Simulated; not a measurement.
Run report: Sn, geometry relaxation (part 1 of 3)

System: Sn (interface cell, 24 atoms in the cell).
Method: DFT PBE, scalar-relativistic, plane waves, PAW, no spin polarisation.

The structure derives from an entry of the Crystallography Open Database. It belongs to a series of runs on one base structure; here: symmetric tilt boundary Sigma 3 (1 1 1), mirror between the next planes, shift [0, 0]. Figures and captions count atoms from 1; the log counts them from 0 in places.

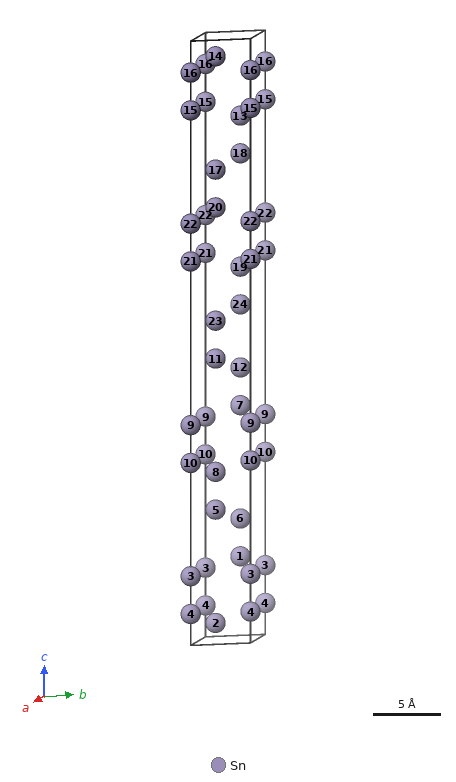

The input geometry (spheres-only view of the cell of the calculation, seen slightly off an axis; atoms are numbered from 1 in the order of the input).

Results in brief

- outcome: converged
- electrons treated: 336
- free energy: −144581.0325 eV
- Fermi energy: 6.921 eV
- gap on the k-point mesh: none (metallic)
- final volume: 883.85 Å³
- largest force (length of the vector) at the end: 0.002 eV/Å
- hardware: 2 threads of Intel Xeon Gold (Sapphire Rapids), 64 GiB of memory available, shared host
- wall time: 12 min (CPU time 24 min)
- peak memory: 3.4 GiB

Input file
```yaml
crystal:
  lattice:
    - [4.7055477934, 0.0, 0.0]
    - [-2.3527738967, 4.0751239278, 0.0]
    - [0.0, 0.0, 46.1047642163]
  atoms:
    - { symbol: Sn, position: [0.3333333333, 0.6666666667, 0.1353333333] }
    - { symbol: Sn, position: [0.6666666667, 0.3333333333, 0.0311666667] }
    - { symbol: Sn, position: [0.0, 1.0, 0.1145] }
    - { symbol: Sn, position: [0.0, 0.0, 0.052] }
    - { symbol: Sn, position: [0.6666666667, 0.3333333333, 0.2186666667] }
    - { symbol: Sn, position: [0.3333333333, 0.6666666667, 0.1978333333] }
    - { symbol: Sn, position: [0.3333333333, 0.6666666667, 0.3853333333] }
    - { symbol: Sn, position: [0.6666666667, 0.3333333333, 0.2811666667] }
    - { symbol: Sn, position: [1.0, 1.0, 0.3645] }
    - { symbol: Sn, position: [1.0, 0.0, 0.302] }
    - { symbol: Sn, position: [0.6666666667, 0.3333333333, 0.4686666667] }
    - { symbol: Sn, position: [0.3333333333, 0.6666666667, 0.4478333333] }
    - { symbol: Sn, position: [0.3333333333, 0.6666666667, 0.8646666667] }
    - { symbol: Sn, position: [0.6666666667, 0.3333333333, 0.9688333333] }
    - { symbol: Sn, position: [0.0, 1.0, 0.8855] }
    - { symbol: Sn, position: [0.0, 0.0, 0.948] }
    - { symbol: Sn, position: [0.6666666667, 0.3333333333, 0.7813333333] }
    - { symbol: Sn, position: [0.3333333333, 0.6666666667, 0.8021666667] }
    - { symbol: Sn, position: [0.3333333333, 0.6666666667, 0.6146666667] }
    - { symbol: Sn, position: [0.6666666667, 0.3333333333, 0.7188333333] }
    - { symbol: Sn, position: [1.0, 1.0, 0.6355] }
    - { symbol: Sn, position: [1.0, 0.0, 0.698] }
    - { symbol: Sn, position: [0.6666666667, 0.3333333333, 0.5313333333] }
    - { symbol: Sn, position: [0.3333333333, 0.6666666667, 0.5521666667] }
basis:
  ecutwfc: 420
kpoints:
  mp_grid: { grid: [12, 12, 1] }
hamiltonian:
  xc: pbe
scf:
  occupations: { method: gaussian, width: 0.1 }
output:
  forces: true
  stress: true
  eigenvalues: true
  populations: true
  write_density: true
  write_potential: true
  elf: true
  volumetric_format: npy
relax:
  adjacent_minimum: "off"
  f_tol: 0.02
  max_steps: 60
  cell: { fix: [a, b, alpha, beta, gamma], stress_tol: 0.1 }
```

Launch command:
```bash
dft run input.yaml --threads 2 --pin off --max-ram 5120MiB --backend cpu --events-out ev --progress --plain --runs-dir out
```

The program's output
```
Engine: dft, x86_64-unknown-linux-gnu
Pseudopotentials: kind: paw
Pseudopotential: Sn, paw, valence charge 14, recommended cutoff 420 eV (normal), Sn.paw
Functional definition: PBE
  parameter kappa = 0.804
  parameter beta = 0.06672455060314922
  exchange = pbe_x(kappa = kappa, mu = beta*pi^2/3)
  correlation = pbe_c(beta = beta)
Crystal: 24 atoms, lattice volume = 884.091 Å³
Basis set: ecut = 420 eV, 17225 PW (Γ), exchange–correlation on 64×64×640 points (8 copies of the dense FFT grid, shifted against one another)
Bands: 202, of which v1, the nominal top of the filled ones, is band 168 counted from 1 (167 counted from 0)
Symmetry: 12 space group operations
Space group: P-6m2 (ITA 187), of the structure as read, at distance tolerance 9.6e-5 Å
k-points: 19 of 144 (time reversal used)
Non-local potential: Sn, projectors of the file, l = 0: 2, l = 1: 2, l = 2: 2, l = 3: 2
PAW form: soft (Blöchl's): semilocal exchange-correlation on the pseudo side does not see the compensation charge
PAW one-centre angular grid: Sn, 590 points (default); XC on 64 Gauss nodes
Initial density: superposition of atomic densities (neutral atoms: chi_scale 0, normalization atom), corrected by the library's trained network
Initial wavefunctions: pseudopotential atomic-orbital guess
Functional: x = pbe(κ = 0.804, μ = 0.2195149727645171), c = pbe(β = 0.06672455060314922)
SCF iter   1: F=—  HF=-144581.035689 eV  |F-HF|=—  |Δ(HF+E_count)|=         —  Δρ=7.87e-4  dr2=1.78e-2  ethr=1.77e-3  ⟨swp⟩=6.1  Hψ=16135  notcnv=0  defer=8
preconditioner: auto → LDOS  [metal: Δε(μ)=0.037 eV  Ē_g=19.132 eV  σ=0.100 eV  W_gap=0.21  n_scr=184 (ndim 8)  ℏωp=22.9 eV  f_vac=0.116  D(μ)=2.37/eV (n_scr^D=10)  β→1.0]
SCF iter   2: F=—  HF=-144581.031486 eV  |F-HF|=—  |Δ(HF+E_count)|=   4.20e-3  Δρ=4.05e-4  dr2=1.47e-2  ethr=5.28e-6  ⟨swp⟩=2.2  Hψ=7656  notcnv=0  defer=26
SCF iter   3: F=—  HF=-144581.030535 eV  |F-HF|=—  |Δ(HF+E_count)|=   9.51e-4  Δρ=2.68e-4  dr2=5.19e-3  ethr=4.37e-6  ⟨swp⟩=2.0  Hψ=6272  notcnv=0  defer=26
SCF iter   4: F=—  HF=-144581.029911 eV  |F-HF|=—  |Δ(HF+E_count)|=   6.23e-4  Δρ=7.91e-5  dr2=5.68e-4  ethr=1.55e-6  ⟨swp⟩=2.0  Hψ=4030  notcnv=0  defer=26
SCF iter   5: F=—  HF=-144581.029875 eV  |F-HF|=—  |Δ(HF+E_count)|=   3.61e-5  Δρ=2.04e-5  dr2=2.09e-5  ethr=1.69e-7  ⟨swp⟩=2.0  Hψ=4076  notcnv=0  defer=26
SCF iter   6: F=—  HF=-144581.030031 eV  |F-HF|=—  |Δ(HF+E_count)|=   1.56e-4  Δρ=6.84e-6  dr2=1.00e-6  ethr=6.23e-9  ⟨swp⟩=2.9  Hψ=7409  notcnv=0  defer=28
SCF iter   7: F=-144581.030031 eV  HF=-144581.030031 eV  |F-HF|=8.96e-9  |Δ(HF+E_count)|=   3.98e-8  Δρ=1.87e-6  dr2=4.09e-8  ethr=2.98e-11  ⟨swp⟩=15.1  Hψ=32907  notcnv=0
SCF 1 converged in 7 iterations: F = -144581.030031 eV  dr2 = 4.09e-8
  greatest PAW one-centre occupation: 0.990 electrons in one spin orbital (limit 2), on the Sn atom at site 22 (counted from 0), in its partial waves of l = 2
relax step   1: F+E_penalty+E_count = -144581.03003102 eV  Δ(F+E_penalty+E_count) = +0.000e0 eV  max|allowed force component| = 1.216e-1 eV/Å  Δτ_max = 0.0000 Å  P = -0.027 GPa  Ω = 884.091 Å³  fix = [a, b, alpha, beta, gamma]  reactions: a -0.046, b -0.046 GPa  (7 SCF iters, dr2 threshold 1.00e-7 eV, accepted)
Crystal: 24 atoms, lattice volume = 883.665 Å³
Initial density: handed on by an earlier stage of this run
Initial wavefunctions: those handed on with the density
iter 1 solved again at ethr=1.10e-6 eV; its pass at ethr=3.10e-3 eV (dr2=3.68e-3 eV) is discarded
SCF iter   1: F=—  HF=-144581.027916 eV  |F-HF|=—  |Δ(HF+E_count)|=         —  Δρ=8.70e-4  dr2=4.09e-3  ethr=1.10e-6  ⟨swp⟩=3.1  Hψ=15819  notcnv=0
preconditioner: auto → LDOS  [metal: Δε(μ)=0.028 eV  Ē_g=19.156 eV  σ=0.100 eV  W_gap=0.16  n_scr=184 (ndim 8)  ℏωp=22.9 eV  f_vac=0.108  D(μ)=2.47/eV (n_scr^D=10)  β→1.0]
SCF iter   2: F=—  HF=-144581.028425 eV  |F-HF|=—  |Δ(HF+E_count)|=   5.09e-4  Δρ=3.49e-4  dr2=4.03e-3  ethr=1.10e-6  ⟨swp⟩=2.6  Hψ=7052  notcnv=0
SCF iter   3: F=—  HF=-144581.027768 eV  |F-HF|=—  |Δ(HF+E_count)|=   6.57e-4  Δρ=1.70e-4  dr2=1.49e-3  ethr=1.10e-6  ⟨swp⟩=2.5  Hψ=6928  notcnv=0
SCF iter   4: F=—  HF=-144581.027529 eV  |F-HF|=—  |Δ(HF+E_count)|=   2.39e-4  Δρ=7.45e-5  dr2=1.72e-4  ethr=4.44e-7  ⟨swp⟩=2.0  Hψ=4303  notcnv=0
SCF iter   5: F=—  HF=-144581.027650 eV  |F-HF|=—  |Δ(HF+E_count)|=   1.21e-4  Δρ=1.39e-5  dr2=5.74e-6  ethr=5.12e-8  ⟨swp⟩=2.0  Hψ=6668  notcnv=0
SCF iter   6: F=-144581.027648 eV  HF=-144581.027649 eV  |F-HF|=9.99e-8  |Δ(HF+E_count)|=   9.65e-7  Δρ=3.00e-6  dr2=1.99e-7  ethr=2.75e-10  ⟨swp⟩=15.1  Hψ=33833  notcnv=0
SCF 2 converged in 6 iterations: F = -144581.027648 eV  dr2 = 1.99e-7
  greatest PAW one-centre occupation: 0.990 electrons in one spin orbital (limit 2), on the Sn atom at site 13 (counted from 0), in its partial waves of l = 2
relax step   2: F+E_penalty+E_count = -144581.02764846 eV  Δ(F+E_penalty+E_count) = +2.383e-3 eV  max|allowed force component| = 1.401e-1 eV/Å  Δτ_max = 0.0348 Å  P = -0.002 GPa  Ω = 883.665 Å³  energy of the carried Pulay correction = +6.119e-5 eV  fix = [a, b, alpha, beta, gamma]  (6 SCF iters, dr2 threshold 9.24e-7 eV, rejected (line search))
Crystal: 24 atoms, lattice volume = 883.853 Å³
iter 1 solved again at ethr=4.11e-7 eV; its pass at ethr=3.10e-3 eV (dr2=1.38e-3 eV) is discarded
SCF iter   1: F=—  HF=-144581.032558 eV  |F-HF|=—  |Δ(HF+E_count)|=         —  Δρ=5.30e-4  dr2=1.54e-3  ethr=4.11e-7  ⟨swp⟩=3.1  Hψ=15508  notcnv=0
preconditioner: auto → LDOS  [metal: Δε(μ)=0.035 eV  Ē_g=19.155 eV  σ=0.100 eV  W_gap=0.19  n_scr=184 (ndim 8)  ℏωp=22.9 eV  f_vac=0.107  D(μ)=2.41/eV (n_scr^D=10)  β→1.0]
SCF iter   2: F=—  HF=-144581.032730 eV  |F-HF|=—  |Δ(HF+E_count)|=   1.71e-4  Δρ=2.14e-4  dr2=1.45e-3  ethr=4.11e-7  ⟨swp⟩=2.6  Hψ=7101  notcnv=0
SCF iter   3: F=—  HF=-144581.032488 eV  |F-HF|=—  |Δ(HF+E_count)|=   2.42e-4  Δρ=1.07e-4  dr2=5.98e-4  ethr=4.11e-7  ⟨swp⟩=2.5  Hψ=7024  notcnv=0
SCF iter   4: F=—  HF=-144581.032395 eV  |F-HF|=—  |Δ(HF+E_count)|=   9.35e-5  Δρ=4.75e-5  dr2=6.92e-5  ethr=1.78e-7  ⟨swp⟩=2.0  Hψ=4284  notcnv=0
SCF iter   5: F=—  HF=-144581.032388 eV  |F-HF|=—  |Δ(HF+E_count)|=   6.26e-6  Δρ=8.93e-6  dr2=2.46e-6  ethr=2.06e-8  ⟨swp⟩=2.0  Hψ=6667  notcnv=0
SCF iter   6: F=—  HF=-144581.032524 eV  |F-HF|=—  |Δ(HF+E_count)|=   1.36e-4  Δρ=1.90e-6  dr2=7.90e-8  ethr=7.32e-10  ⟨swp⟩=2.4  Hψ=6749  notcnv=0
SCF iter   7: F=—  HF=-144581.032524 eV  |F-HF|=—  |Δ(HF+E_count)|=   1.47e-8  Δρ=5.50e-7  dr2=1.10e-8  ethr=2.35e-11  ⟨swp⟩=2.6  Hψ=7141  notcnv=0
SCF iter   8: F=-144581.032524 eV  HF=-144581.032524 eV  |F-HF|=1.75e-10  |Δ(HF+E_count)|=  6.98e-10  Δρ=1.71e-7  dr2=4.34e-10  ethr=1.00e-12  ⟨swp⟩=9.2  Hψ=22798  notcnv=0
SCF 3 converged in 8 iterations: F = -144581.032524 eV  dr2 = 4.34e-10
  greatest PAW one-centre occupation: 0.990 electrons in one spin orbital (limit 2), on the Sn atom at site 10 (counted from 0), in its partial waves of l = 2
relax step   3: F+E_penalty+E_count = -144581.03252386 eV  Δ(F+E_penalty+E_count) = -2.493e-3 eV  max|allowed force component| = 2.170e-3 eV/Å  Δτ_max = 0.0136 Å  P = -0.017 GPa  Ω = 883.853 Å³  energy of the carried Pulay correction = +3.415e-5 eV  fix = [a, b, alpha, beta, gamma]  reactions: a -0.026, b -0.026 GPa  (8 SCF iters, accepted)
Initial wavefunctions: pseudopotential atomic-orbital guess (no wavefunctions were taken with the density)
iter 1 solved again at ethr=4.22e-8 eV; its pass at ethr=3.10e-3 eV (dr2=1.42e-4 eV) is discarded
SCF iter   1: F=—  HF=-144581.032356 eV  |F-HF|=—  |Δ(HF+E_count)|=         —  Δρ=4.16e-7  dr2=6.75e-10  ethr=4.22e-8  ⟨swp⟩=4.1  Hψ=28183  notcnv=0
eigensolver tolerance schedule: the retry pair's looser diagonalisation over-reported the residual by 210134.50 of it (diagonalisation noise at an unbounded share of the residual, at the tolerance the schedule requests for it); recorded, not acted on — ethr = c·dr2/N_el stays at c = 1.0e-1
preconditioner: auto → LDOS  [metal: Δε(μ)=0.036 eV  Ē_g=19.155 eV  σ=0.100 eV  W_gap=0.20  n_scr=184 (ndim 8)  ℏωp=22.9 eV  f_vac=0.107  D(μ)=2.41/eV (n_scr^D=10)  β→1.0]
SCF iter   2: F=—  HF=-144581.032497 eV  |F-HF|=—  |Δ(HF+E_count)|=   1.42e-4  Δρ=3.27e-7  dr2=9.72e-10  ethr=1.00e-12  ⟨swp⟩=15.1  Hψ=29840  notcnv=0
SCF iter   3: F=-144581.032497 eV  HF=-144581.032497 eV  |F-HF|=1.46e-10  |Δ(HF+E_count)|=  1.46e-10  Δρ=1.19e-7  dr2=1.97e-10  ethr=1.00e-12  ⟨swp⟩=5.1  Hψ=19055  notcnv=0
SCF 4 converged in 3 iterations: F = -144581.032497 eV  dr2 = 1.97e-10
relax step   4: F+E_penalty+E_count = -144581.03249714 eV  Δ(F+E_penalty+E_count) = +2.672e-5 eV  max|allowed force component| = 2.168e-3 eV/Å  Δτ_max = 0.0000 Å  P = -0.017 GPa  Ω = 883.853 Å³  fix = [a, b, alpha, beta, gamma]  reactions: a -0.026, b -0.026 GPa  stress off target by 2.27e-3 GPa on what of the cell is left free  SCF on the basis re-selected at this cell (its energy is not comparable with the rows above)  (3 SCF iters)
```

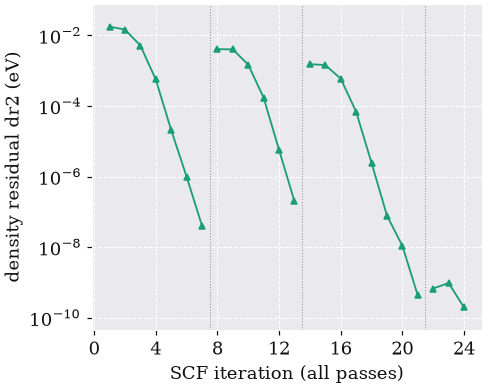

Convergence of the self-consistent field: density residual dr2 against the SCF iteration. The dotted lines part the SCF passes of the relaxation: geometry steps, rejected trials and re-solves on a re-selected basis. The passes take 7, 6, 8 and 3 iterations.

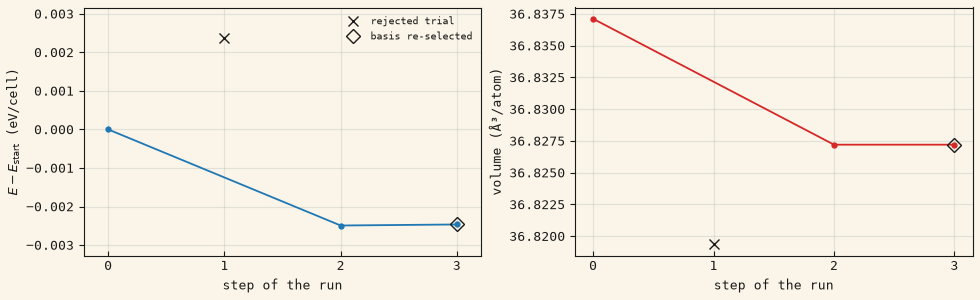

Progress of the relaxation, step by step (the first geometry is step 0 here and step 1 in the log). After 2 geometry steps the energy has fallen by 2.5 meV per cell of the calculation. Largest force component: 0.12 eV/Å at the start, 0.0022 eV/Å at the end. The pressure goes from −0.03 to −0.02 GPa. The line search rejected the trial step at point 1 (counted from 0) and went back. The largest moves relative to the cell, 0.014 Å, are those of Sn2 and Sn14. Among the contacts that change: Sn2–Sn14 2.874 → 2.900 Å, Sn11–Sn23 2.889 → 2.901 Å. A last SCF at the same geometry on a re-selected plane-wave basis shifts the energy by +0.0 meV per cell of the calculation. (Atoms are counted from 1 in the order of the input.)

```
basis re-selected at this cell: Δ(F+E_penalty+E_count) = +2.672e-5 eV, ΔP = +0.000 GPa vs the last step (what re-selecting the basis moved, of the pressure what is left beyond the Pulay correction that the steps carried, after the strain that the cell walked since its last selection, with what the two solves' SCF thresholds leave and, on support functions, any second-order correction that the steps lacked; it is no measure of the basis error at this ecutwfc). This SCF's stress stands 2.27e-3 GPa from its target on what of the cell is left free (relax.cell.stress_tol is 1.00e-1 GPa) and its largest allowed force component is 2.17e-3 eV/Å (relax.f_tol is 2.00e-2 eV/Å): within both
SCF converged after 3 iterations
Free energy (F): -144581.032497 eV
Harris-Foulkes:  -144581.032497 eV  (|F-HF|=1.46e-10)
Internal energy: -144581.020428 eV  (E = F + TS)
E sigma→0 (E₀):  -144581.026462 eV
Entropy (-TS):   -0.012069 eV (-0.503 meV/atom)
Fermi energy:    6.921429 eV
--- Per-component energies (eV) ---
  E_band       = -3240.426305
  E_kinetic    = 4476.184739
  E_local      = -28737.148634  (includes V_loc(G=0)·N_el)
  E_nonlocal   = -769.881845
  E_hartree    = 16325.939909
  E_xc         = -9161.545758
  E_vxc        = -2281.602695  (∫ρ·V_xc dr)
  E_paw        = -99303.675031  (= ΣΔE_a)
  E_vpaw       = -8579.857335  (= ΣTr[D̂ρ^β])
  E_aug_tail   = -0.000010  (compensation charges beyond the density's cutoff)
  E_ewald      = -27410.893798
  E_smearing   = -0.012069  (= −TS)
  E_closure    = 0.000000  (closes the sum)
  Σ components = -144581.032497   (vs F -144581.032497, Δ=0.00e0)
```
